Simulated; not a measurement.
# H₅N₂NbO₂: single points with varied inputs

How do the results and run time of H₅N₂NbO₂ respond when the settings are drawn wide?

Computed with an electronic-structure code, Gaussian basis. Level: the settings change from run to run.

1 further run of the same task is left out (for a known fault of the program). Runs told in other sessions of the task aren't counted.

### 1 The molecule

An earlier PBE0-D4 in a triple-zeta def2 set relaxation fixed the geometry. Nb takes a core potential in def2 sets; no spin-orbit term is included.

SMILES `[NH2][Nb]([NH2])(=[O])[OH]`, 10 atoms, charge 0, spin multiplicity 1.

Atoms are counted from 1 here; the program's logs count them from 0.

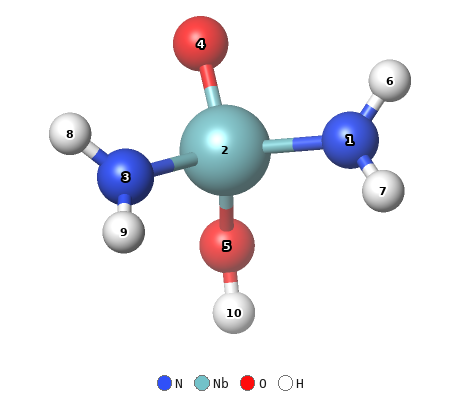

The geometry (nitrogen blue, niobium teal, oxygen red, hydrogen white); atoms are numbered from 1 in the order of the file.

Geometry (Å):

```xyz
10
charge 0, multiplicity 1
N    -1.6136    0.6827   -0.1118
Nb   -0.0484   -0.5264   -0.1622
N     1.2616   -0.0245    1.2328
O    -0.6007   -2.0883    0.1993
O     0.7647   -0.5138   -1.8949
H    -2.5537    0.3728    0.0858
H    -1.6048    1.6832   -0.2480
H     1.5426   -0.6400    1.9820
H     1.7027    0.8766    1.3474
H     1.2327    0.1266   -2.4274
```

### 2 wB97X/def2-SVPD

Options: high accuracy.

in.yaml

```yaml
crystal:
  periodic: [false, false, false]
  atoms:
    - {symbol: N, position_ang: [-1.613580, 0.682702, -0.111823]}
    - {symbol: Nb, position_ang: [-0.048356, -0.526424, -0.162233]}
    - {symbol: N, position_ang: [1.261629, -0.024536, 1.232829]}
    - {symbol: O, position_ang: [-0.600723, -2.088289, 0.199309]}
    - {symbol: O, position_ang: [0.764709, -0.513817, -1.894941]}
    - {symbol: H, position_ang: [-2.553680, 0.372750, 0.085829]}
    - {symbol: H, position_ang: [-1.604840, 1.683193, -0.248012]}
    - {symbol: H, position_ang: [1.542609, -0.640019, 1.981998]}
    - {symbol: H, position_ang: [1.702698, 0.876553, 1.347382]}
    - {symbol: H, position_ang: [1.232735, 0.126586, -2.427438]}
basis:
  gaussian: {orbitals: def2-SVPD}
hamiltonian: {xc: {name: wB97X}}
accuracy: high
output: {forces: true}
```

Command:

```sh
$ dft run in.yaml --threads 4 --pin off --events-out ev --progress --plain --max-ram 10444MiB
```

The program printed, cut to the lines that bear on the results:

```text
Functional definition: wB97X
  name "wB97X"
  cite "Chai & Head-Gordon, J. Chem. Phys. 128, 084106 (2008) doi:10.1063/1.2834918"
  cite "Becke, J. Chem. Phys. 107, 8554 (1997) doi:10.1063/1.475007"
[...]
  # The coefficients of nought are those of the uniform gas.
[...]
      + exact_x_lr(omega)
[...]
      + integral(e_c_pw_opposite_spin*poly(b97_u_opposite, 1, cos1, cos2, cos3, cos4))
3302 factors; integrals over basis functions are off by at most 3.5e-9 eV
616 factors; integrals over basis functions are off by at most 1.7e-9 eV
[...]
mean field -8704.05944788 eV, -319.8682848863 hartree, gradient 4.9e-8 eV, S^2 0.000000; 0 other end points of the search recorded, 0 dependent functions left out
[...]
reference -8704.05944249 eV, -319.8682846880 hartree; 24, 24 occupied and 136, 136 virtual orbitals, 3302 factors
Total energy: -8704.05944249 eV, -319.8682846880 hartree
Atom 0 at    -1.613580     0.682702    -0.111823 Å, force     0.073396    -0.028449    -0.005496 eV/Å
Atom 1 at    -0.048356    -0.526424    -0.162233 Å, force    -0.200999    -0.410924     0.211645 eV/Å
Atom 2 at     1.261629    -0.024536     1.232829 Å, force    -0.050871     0.002462    -0.059575 eV/Å
Atom 3 at    -0.600723    -2.088289     0.199309 Å, force     0.081717     0.234053    -0.053104 eV/Å
Atom 4 at     0.764709    -0.513817    -1.894941 Å, force     0.094227     0.049999    -0.168152 eV/Å
Atom 5 at    -2.553680     0.372750     0.085829 Å, force    -0.198883    -0.068670     0.040121 eV/Å
Atom 6 at    -1.604840     1.683193    -0.248012 Å, force     0.000991     0.190116    -0.034087 eV/Å
Atom 7 at     1.542609    -0.640019     1.981998 Å, force     0.061732    -0.134059     0.154778 eV/Å
Atom 8 at     1.702698     0.876553     1.347382 Å, force     0.092920     0.168988     0.014745 eV/Å
Atom 9 at     1.232735     0.126586    -2.427438 Å, force     0.045770    -0.003517    -0.100875 eV/Å
Dipole moment:     0.209934     0.938763     0.077662 e Å
```

Wall time 24 s (4 threads of AMD EPYC 7B13, shared host); peak memory 1.3 GiB.

Largest force 0.504 eV/Å, dipole 4.64 D.

### 3 BHLYP/def2-TZVP

Set apart from the defaults: a grid of angular degree 11, D3(BJ) with three-body dispersion.

in.yaml, as its differences from that of step 2:

```diff
@@ -14,5 +14,3 @@
 basis:
-  gaussian: {orbitals: def2-SVPD}
-hamiltonian: {xc: {name: wB97X}}
-accuracy: high
-output: {forces: true}
+  gaussian: {orbitals: def2-TZVP, final_grid: {core_spheres: 5, valence_spheres: 4, degree: 11}}
+hamiltonian: {xc: {name: BHLYP}, dispersion: d3bjatm}
```

The command is unchanged.

The program printed:

```text
Functional definition: BHLYP
  name "BHLYP"
  cite "Becke, J. Chem. Phys. 98, 1372 (1993) doi:10.1063/1.464304"
  cite "Becke, Phys. Rev. A 38, 3098 (1988) doi:10.1103/PhysRevA.38.3098"
  cite "Lee, Yang & Parr, Phys. Rev. B 37, 785 (1988) doi:10.1103/PhysRevB.37.785"
  parameter a = 0.5
  exchange = (1 - a)*b88_x + a*exact_x
  correlation = lyp_c
1352 factors; their error is unknown
mean field evaluation 1: about -8687.4411 eV, gradient 1.1e2 eV
mean field evaluation 2: about -8616.9296 eV, gradient 2.3e2 eV
mean field evaluation 4: about -8706.7058 eV, gradient 1.7e1 eV
mean field evaluation 8: about -8707.1770 eV, gradient 9.4e-1 eV
mean field evaluation 16: about -8707.2685 eV, gradient 1.1e-3 eV
mean field -8707.26850290 eV, -319.9862154829 hartree, gradient 3.5e-5 eV, S^2 0.000000; 0 other end points of the search recorded, 0 dependent functions left out
reference -8707.26871298 eV, -319.9862232031 hartree; 24, 24 occupied and 170, 170 virtual orbitals, 1352 factors
Total energy: -8707.58495529 eV, -319.9978448939 hartree
```

It took 1.5 s on 4 threads of AMD EPYC 7B13, shared host; peak memory 0.34 GiB.

### 4 wB97X-V/cc-pVTZ-DK

Set apart from the defaults: unrestricted orbitals, atoms shaken by 0.15 Å, high accuracy.

in.yaml

```yaml
crystal:
  periodic: [false, false, false]
  atoms:
    - {symbol: N, position_ang: [-1.370264, 0.651610, -0.379399]}
    - {symbol: Nb, position_ang: [-0.155815, -0.706722, -0.125036]}
    - {symbol: N, position_ang: [1.298628, 0.190181, 1.200873]}
    - {symbol: O, position_ang: [-0.623056, -2.306198, 0.218830]}
    - {symbol: O, position_ang: [0.664016, -0.289008, -1.695289]}
    - {symbol: H, position_ang: [-2.656534, 0.194304, 0.125475]}
    - {symbol: H, position_ang: [-1.520061, 2.001718, -0.238990]}
    - {symbol: H, position_ang: [1.692327, -0.556352, 1.950536]}
    - {symbol: H, position_ang: [1.789182, 0.560021, 1.493785]}
    - {symbol: H, position_ang: [1.436949, 0.004803, -2.467481]}
basis:
  gaussian: {orbitals: cc-pVTZ-DK}
magnetization: {spin_polarized: true, initial_magnetization: 0}
hamiltonian: {xc: {name: wB97X-V}}
accuracy: high
output: {forces: true}
```

The command is unchanged.

The program printed, cut to the lines that bear on the results:

```text
Functional definition: wB97X-V
  name "wB97X-V"
  cite "Mardirossian & Head-Gordon, Phys. Chem. Chem. Phys. 16, 9904 (2014) doi:10.1039/C3CP54374A"
  cite "Becke, J. Chem. Phys. 107, 8554 (1997) doi:10.1063/1.475007"
  cite "Vydrov & Van Voorhis, J. Chem. Phys. 133, 244103 (2010) doi:10.1063/1.3521275"
[...]
      + integral(e_c_pw_opposite_spin*poly(b97_u_opposite, cos0, cos1)) + vv10(b, c)
4721 factors; integrals over basis functions are off by at most 2.5e-8 eV
584 factors; integrals over basis functions are off by at most 2.2e-9 eV
[...]
mean field -111079.47735555 eV, -4082.0955004425 hartree, gradient 1.6e-8 eV, S^2 0.000000; 0 other end points of the search recorded, 0 dependent functions left out
[...]
reference -111079.47735518 eV, -4082.0955004289 hartree; 38, 38 occupied and 229, 229 virtual orbitals, 4721 factors
Total energy: -111079.47735518 eV, -4082.0955004289 hartree
Relativity: scalar
Atom 0 at    -1.370264     0.651610    -0.379399 Å, force    -9.230071     6.061496     2.795703 eV/Å
Atom 1 at    -0.155815    -0.706722    -0.125036 Å, force     5.189616     0.765876     2.837200 eV/Å
Atom 2 at     1.298628     0.190181     1.200873 Å, force   -34.260127   -31.607789   -17.788850 eV/Å
Atom 3 at    -0.623056    -2.306198     0.218830 Å, force    -0.593174    -0.389465     0.022855 eV/Å
Atom 4 at     0.664016    -0.289008    -1.695289 Å, force     4.994661     1.103761    -5.781827 eV/Å
Atom 5 at    -2.656534     0.194304     0.125475 Å, force     4.712299     1.814219    -1.855776 eV/Å
Atom 6 at    -1.520061     2.001718    -0.238990 Å, force     0.741640    -5.917898    -0.685809 eV/Å
Atom 7 at     1.692327    -0.556352     1.950536 Å, force    -2.199354     0.191096    -2.114846 eV/Å
Atom 8 at     1.789182     0.560021     1.493785 Å, force    34.474791    29.616203    18.701082 eV/Å
Atom 9 at     1.436949     0.004803    -2.467481 Å, force    -3.830282    -1.637499     3.870269 eV/Å
Dipole moment:     0.036390     0.719439    -0.170478 e Å
```

Run time: 1.7 min. Hardware: 4 threads of AMD EPYC 7B13, shared host; peak memory 3.7 GiB.

Largest force 49.892 eV/Å, dipole 3.56 D, ⟨S²⟩ 0.000.

### 5 r2SCAN0/def2-TZVP

This run has charge +1, multiplicity 2, coordinates scaled by 1.25, D3(BJ) dispersion.

in.yaml

```yaml
crystal:
  periodic: [false, false, false]
  atoms:
    - {symbol: N, position_ang: [-2.016975, 0.853377, -0.139778]}
    - {symbol: Nb, position_ang: [-0.060445, -0.658030, -0.202791]}
    - {symbol: N, position_ang: [1.577037, -0.030670, 1.541037]}
    - {symbol: O, position_ang: [-0.750904, -2.610361, 0.249136]}
    - {symbol: O, position_ang: [0.955886, -0.642271, -2.368676]}
    - {symbol: H, position_ang: [-3.192100, 0.465938, 0.107286]}
    - {symbol: H, position_ang: [-2.006050, 2.103991, -0.310015]}
    - {symbol: H, position_ang: [1.928261, -0.800023, 2.477497]}
    - {symbol: H, position_ang: [2.128373, 1.095692, 1.684228]}
    - {symbol: H, position_ang: [1.540919, 0.158232, -3.034298]}
basis:
  gaussian: {orbitals: def2-TZVP}
total_charge: 1
magnetization: {spin_polarized: true, initial_magnetization: 1}
hamiltonian: {xc: {name: r2SCAN0}, dispersion: d3bj}
output: {forces: true}
```

Same command.

The program printed, cut to the lines that bear on the results:

```text
Warning: the engine holds no damping parameters fitted to this dispersion correction and functional, so the run takes those fitted to r2scan0 beside the three-body term, which d3bj leaves out (hamiltonian.dispersion, under Limitations)
Functional definition: r2SCAN0
  name "r2SCAN0"
  cite "Bursch, Neugebauer, Ehlert & Grimme, J. Chem. Phys. 156, 134105 (2022) doi:10.1063/5.0086040"
  cite "Furness, Kaplan, Ning, Perdew & Sun, J. Phys. Chem. Lett. 11, 8208 (2020) doi:10.1021/acs.jpclett.0c02405"
  cite "Furness, Kaplan, Ning, Perdew & Sun, J. Phys. Chem. Lett. 11, 9248 (2020) doi:10.1021/acs.jpclett.0c03077"
  parent r2scan
[...]
1203 factors; their error is unknown
[...]
mean field -8688.76827279 eV, -319.3063445662 hartree, gradient 8.1e-6 eV, S^2 2.251174; 14 other end points of the search recorded, 0 dependent functions left out
[...]
reference -8688.76829500 eV, -319.3063453824 hartree; 24, 23 occupied and 170, 171 virtual orbitals, 1203 factors
Total energy: -8688.82989700 eV, -319.3086092143 hartree
Atom 0 at    -2.016975     0.853377    -0.139778 Å, force    -2.489419     1.862356     0.702101 eV/Å
Atom 1 at    -0.060445    -0.658030    -0.202791 Å, force    -0.002989    -3.913457    -2.041090 eV/Å
Atom 2 at     1.577037    -0.030670     1.541037 Å, force     1.465470     0.868604     2.708002 eV/Å
Atom 3 at    -0.750904    -2.610361     0.249136 Å, force     2.051524     6.114390    -1.143737 eV/Å
Atom 4 at     0.955886    -0.642271    -2.368676 Å, force     0.848302     3.625809     0.872582 eV/Å
Atom 5 at    -3.192100     0.465938     0.107286 Å, force     4.728539     1.833501    -1.100158 eV/Å
Atom 6 at    -2.006050     2.103991    -0.310015 Å, force    -0.335388    -5.180475     0.610417 eV/Å
Atom 7 at     1.928261    -0.800023     2.477497 Å, force    -1.235642     3.331695    -3.783848 eV/Å
Atom 8 at     2.128373     1.095692     1.684228 Å, force    -2.041479    -4.794394    -0.452426 eV/Å
Atom 9 at     1.540919     0.158232    -3.034298 Å, force    -2.988919    -3.748028     3.628157 eV/Å
Dipole moment:    -0.007029     1.700605     0.923727 e Å
```

Wall time 85 s (4 threads of AMD EPYC 7B13, shared host); peak memory 0.89 GiB.

Largest force 6.550 eV/Å, ⟨S²⟩ 2.251. The spin excess of 1.50 shows a contaminated determinant.

[end of part 1 of 2]
